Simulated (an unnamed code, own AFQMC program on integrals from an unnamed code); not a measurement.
# WO (quintet): quantum Monte Carlo beside coupled cluster, def2-TZVP, part 2 of 2

unnamed code, Gaussian basis, and an in-house AFQMC program on its integrals; all values are calculated; def2-TZVP, frozen cores. The steps go on from the part before.

## 9. CCSDT(Q) on UHF

File in.yaml:

```yaml
crystal:
  periodic: [false, false, false]
  atoms:
    - {symbol: W, position_ang: [0.000000, 0.000000, 0.000000]}
    - {symbol: O, position_ang: [0.000000, 0.000000, 1.703200]}
basis:
  gaussian: {orbitals: def2-TZVP}
magnetization: {spin_polarized: true, initial_magnetization: 4}
correlation: {method: ccsdt_q, electrons: outside_noble_gas}
```

Launch:

```sh
dft run in.yaml --threads 1 --pin off --events-out ev --progress --plain --max-ram 24576MiB --backend cuda --devices 0, --max-vram 18GiB
```

Log:

```text
Functional definition: HF
  name "HF"
  cite "Fock, Z. Phys. 61, 126 (1930) doi:10.1007/BF01340294"
  parent pbe
  exchange = exact_x
  correlation = 0
981 factors; integrals over basis functions are off by at most 1.9e-7 eV
mean field evaluation 1: about -3838.5804 eV, gradient 3.3e1 eV
mean field evaluation 2: about -3838.5919 eV, gradient 3.3e1 eV
mean field evaluation 4: about -3843.0905 eV, gradient 4.0e0 eV
mean field evaluation 8: about -3843.6441 eV, gradient 8.2e-1 eV
mean field evaluation 16: about -3843.7190 eV, gradient 1.2e-3 eV
mean field evaluation 32: about -3838.7326 eV, gradient 4.3e0 eV
mean field evaluation 64: about -3842.9618 eV, gradient 7.1e-1 eV
mean field evaluation 96: about -3843.3177 eV, gradient 3.1e0 eV
mean field evaluation 128: about -3838.9028 eV, gradient 1.2e0 eV
mean field evaluation 160: about -3843.7190 eV, gradient 1.2e-3 eV
mean field evaluation 192: about -3842.0496 eV, gradient 1.2e-1 eV
mean field evaluation 224: about -3842.0500 eV, gradient 1.8e-3 eV
mean field evaluation 256: about -3840.7195 eV, gradient 2.8e0 eV
mean field evaluation 288: about -3840.8111 eV, gradient 2.6e-2 eV
mean field evaluation 320: about -3840.7843 eV, gradient 4.3e-4 eV
mean field evaluation 352: about -3839.4496 eV, gradient 3.5e-4 eV
mean field evaluation 384: about -3840.9811 eV, gradient 6.8e-1 eV
mean field evaluation 416: about -3840.5347 eV, gradient 5.8e-3 eV
mean field evaluation 448: about -3840.1899 eV, gradient 1.8e-1 eV
mean field evaluation 480: about -3840.1956 eV, gradient 1.3e-3 eV
mean field evaluation 512: about -3839.5100 eV, gradient 3.8e-2 eV
mean field evaluation 544: about -3839.4856 eV, gradient 1.1e0 eV
mean field evaluation 576: about -3839.5111 eV, gradient 2.2e-2 eV
mean field evaluation 608: about -3839.6729 eV, gradient 1.5e0 eV
mean field evaluation 640: about -3842.8971 eV, gradient 1.2e-2 eV
mean field evaluation 672: about -3839.1668 eV, gradient 4.0e-2 eV
mean field evaluation 704: about -3838.9887 eV, gradient 1.2e-3 eV
mean field evaluation 736: about -3838.8273 eV, gradient 2.9e0 eV
mean field evaluation 768: about -3838.9169 eV, gradient 2.3e-2 eV
mean field evaluation 800: about -3839.1400 eV, gradient 1.1e-1 eV
mean field evaluation 832: about -3839.1437 eV, gradient 2.4e-1 eV
mean field evaluation 864: about -3843.7190 eV, gradient 1.7e-2 eV
mean field evaluation 896: about -3842.0239 eV, gradient 7.2e-1 eV
mean field evaluation 928: about -3837.3933 eV, gradient 1.3e1 eV
mean field evaluation 960: about -3839.0420 eV, gradient 3.6e0 eV
mean field evaluation 992: about -3839.4496 eV, gradient 3.4e-4 eV
mean field evaluation 1024: about -3842.0500 eV, gradient 7.1e-4 eV
mean field -3843.71904546 eV, -141.2540695543 hartree, gradient 2.0e-6 eV, S^2 6.214233; 16 other end points of the search recorded, 0 dependent functions left out
determinant -3843.71904546 eV, -141.2540695543 hartree, with singles and doubles -3853.19077458 eV, -141.6021491792 hartree
determinant -3842.89713214 eV, -141.2238647969 hartree, with singles and doubles -3852.21213483 eV, -141.5661848320 hartree
determinant -3842.04997357 eV, -141.1927322936 hartree, with singles and doubles -3851.45822016 eV, -141.5384789786 hartree
determinant -3840.95345579 eV, -141.1524360084 hartree, with singles and doubles -3850.41613227 eV, -141.5001829552 hartree
determinant -3840.81120691 eV, -141.1472084586 hartree, with singles and doubles -3850.00535491 eV, -141.4850871656 hartree
determinant -3840.78432848 eV, -141.1462206944 hartree, with singles and doubles -3849.89195767 eV, -141.4809198938 hartree
determinant -3840.53469363 eV, -141.1370467831 hartree, with singles and doubles -3849.02457545 eV, -141.4490441852 hartree
5 core orbitals not correlated: weight in the atoms' cores, before any rotation towards them, 0.968 or more for the frozen orbitals, at most 0.027 for the correlated occupied ones
reference -3843.71904546 eV, -141.2540695543 hartree; 8, 4 occupied and 58, 62 virtual orbitals, 981 factors
second order -9.55974847 eV of doubles, -0.00000000 eV of singles
cycle   1  -8.75187763 eV  change    8.1e-1 eV  update   1.8e-1
cycle   2  -9.47359609 eV  change   -7.2e-1 eV  update   1.5e-1
cycle   3  -9.92320790 eV  change   -4.5e-1 eV  update   4.9e-2
cycle   4  -10.09150028 eV  change   -1.7e-1 eV  update   3.1e-2
cycle   5  -10.05477415 eV  change    3.7e-2 eV  update   1.7e-2
cycle   6  -10.02985194 eV  change    2.5e-2 eV  update   1.2e-2
cycle   7  -10.05407898 eV  change   -2.4e-2 eV  update   4.9e-3
cycle   8  -10.06920181 eV  change   -1.5e-2 eV  update   3.5e-3
cycle   9  -10.06476786 eV  change    4.4e-3 eV  update   1.9e-3
cycle  10  -10.06744035 eV  change   -2.7e-3 eV  update   1.4e-3
cycle  11  -10.06625928 eV  change    1.2e-3 eV  update   8.7e-4
cycle  12  -10.06647040 eV  change   -2.1e-4 eV  update   4.3e-4
cycle  13  -10.06631908 eV  change    1.5e-4 eV  update   3.1e-4
cycle  14  -10.06634318 eV  change   -2.4e-5 eV  update   1.4e-4
cycle  15  -10.06628913 eV  change    5.4e-5 eV  update   8.4e-5
cycle  16  -10.06620244 eV  change    8.7e-5 eV  update   5.3e-5
cycle  17  -10.06612708 eV  change    7.5e-5 eV  update   3.5e-5
cycle  18  -10.06610753 eV  change    2.0e-5 eV  update   2.1e-5
cycle  19  -10.06609853 eV  change    9.0e-6 eV  update   1.2e-5
cycle  20  -10.06609282 eV  change    5.7e-6 eV  update   6.4e-6
cycle  21  -10.06609713 eV  change   -4.3e-6 eV  update   4.0e-6
cycle  22  -10.06610073 eV  change   -3.6e-6 eV  update   2.7e-6
cycle  23  -10.06609938 eV  change    1.4e-6 eV  update   1.9e-6
cycle  24  -10.06609967 eV  change   -2.9e-7 eV  update   1.1e-6
perturbative correction -0.04487621 eV, -0.0016491702 hartree
Total energy: -3853.83002134 eV, -141.6256410643 hartree
```

Run time: 44 s. Hardware: 1 × NVIDIA H100 80GB HBM3 with 1 thread of AMD EPYC 7R13 (Zen 3), shared host; peak host memory 0.84 GiB.

From the report: ⟨S²⟩ of the determinant 6.214 (pure quintet: 6.00); correlation -10.1110 eV; T1 0.050; largest double amplitude 0.09.

## 10. Phaseless AFQMC, CISD trial on UHF

It reads the integrals that the CCSD(T) run on this determinant wrote.

Launch:

```sh
afqmc ham --method phaseless --trial cisd --walkers 3600 --populations 20 --least-time 60 --time-step 0.005 --steps-per-block 50 --equilibration-blocks 40 --max-blocks 4000 --target-error 0.00021 --factor-cut 1e-05 --start spin_pure --seed 9273 --release-times 0.24,0.5,1,1.5 --release-step 0.02 --release-every 3 --taylor-order 6
```

Log:

```text
orbitals 66  electrons 8 4  factors 510 of 576
reference energy -141.25406791 Eh
CCSD correlation -0.34896608 Eh in 17 cycles, weight of the determinant in the CISD state 0.8434
energy of the start -141.589431 Eh
 block  time / (1/Eh)  mean weight  energy / Eh
     1     0.250  1.0004  -141.598311
     2     0.500  1.0000  -141.607120
     3     0.750  0.9999  -141.612202
     4     1.000  1.0000  -141.615625
     5     1.250  1.0001  -141.619291
     6     1.500  0.9997  -141.618696
     7     1.750  1.0003  -141.619412
     8     2.000  1.0003  -141.622090
     9     2.250  1.0002  -141.623214
    10     2.500  0.9999  -141.622980
    11     2.750  0.9999  -141.624089
    13     3.250  0.9997  -141.624981
    15     3.750  1.0003  -141.626052
    17     4.250  0.9998  -141.620548
    19     4.750  1.0001  -141.624654
    21     5.250  1.0001  -141.622688
    23     5.750  1.0000  -141.622278
    25     6.250  1.0001  -141.621987
    27     6.750  1.0002  -141.624919
    29     7.250  1.0001  -141.626212
    31     7.750  1.0003  -141.627507
    33     8.250  0.9998  -141.624573
    35     8.750  1.0005  -141.627943
    37     9.250  0.9996  -141.626136
    39     9.750  1.0000  -141.626073
    41    10.250  0.9995  -141.622995
    43    10.750  0.9999  -141.622418
    45    11.250  1.0001  -141.623392
    47    11.750  1.0001  -141.623813
    49    12.250  0.9995  -141.622519
    51    12.750  1.0002  -141.622263
    53    13.250  0.9999  -141.623639
    55    13.750  0.9996  -141.623997
    57    14.250  0.9997  -141.623050
    59    14.750  1.0002  -141.624374
    61    15.250  0.9995  -141.625249
    63    15.750  1.0005  -141.625397
    65    16.250  1.0001  -141.625043
    67    16.750  0.9997  -141.621996
    69    17.250  0.9999  -141.623344
    71    17.750  0.9998  -141.625071
    73    18.250  1.0003  -141.626513
    75    18.750  1.0007  -141.624615
    77    19.250  1.0001  -141.624372
    79    19.750  1.0002  -141.624401
    81    20.250  0.9999  -141.626362
    83    20.750  0.9997  -141.622846
    85    21.250  1.0000  -141.622240
    87    21.750  1.0000  -141.621958
    89    22.250  1.0003  -141.627419
    91    22.750  1.0002  -141.623843
    93    23.250  1.0001  -141.623865
    95    23.750  1.0003  -141.625453
    97    24.250  1.0003  -141.627332
error from the spread of 20 populations
released: time / (1/Eh)  energy / Eh  error  mean overlap
  0.24  -141.624451  0.000285  0.9958
  0.50  -141.624643  0.000331  0.9949
  1.00  -141.624710  0.000490  0.9903
  1.50  -141.625067  0.000311  0.9832
energy -141.624137 +/- 0.000389 Eh
```

Energy -3853.7891 ± 0.0106 eV. Caveats: constraint bias not in the error; error above the target.

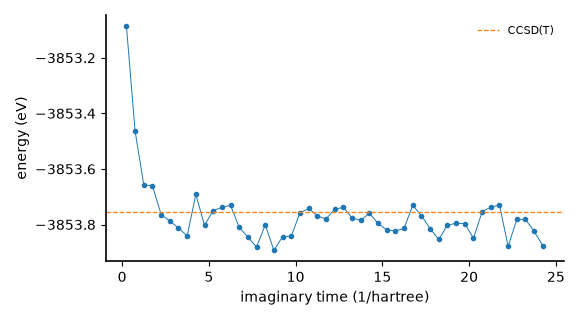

Block energies along the walk.

## 11. All levels side by side

On the UHF determinant, counted from CCSDT(Q) (a yardstick, not exact):

```csv
level,energy (eV),from CCSDT(Q) (meV),statistical error (meV)
HF,-3843.7190,+10111.0,
MP2,-3853.2787,+551.3,
CCSD,-3853.2149,+615.2,
CCSD(T),-3853.7535,+76.5,
CCSDT(Q),-3853.8300,0.0,
"Phaseless AFQMC, CISD trial, step 0.005, 3600 walkers",-3853.7891,+40.9,10.6
```

The functionals' totals stand on their own zeros and serve differences with other points: PBE -3870.251 eV; r2SCAN -3871.356 eV; PBE0 -3868.664 eV; B3LYP -3871.593 eV; wB97M-V -3867.882 eV; B2PLYP -3864.452 eV.

## 12. Results

The summary covers parts 1 to 2.

```
                                        quantity             value
                    CCSD(T) on UHF from CCSDT(Q)         +76.5 meV
Phaseless AFQMC, CISD trial on UHF from CCSDT(Q)  +40.9 ± 10.6 meV
```

**Reading.** On UHF the phaseless walk with the CISD trial lies +40.9 meV from CCSDT(Q), 4 times its error bar. Error bars are statistical and leave out the constraint, the time step and what remains of the start. W carries a core potential, and spin-orbit coupling is left out.
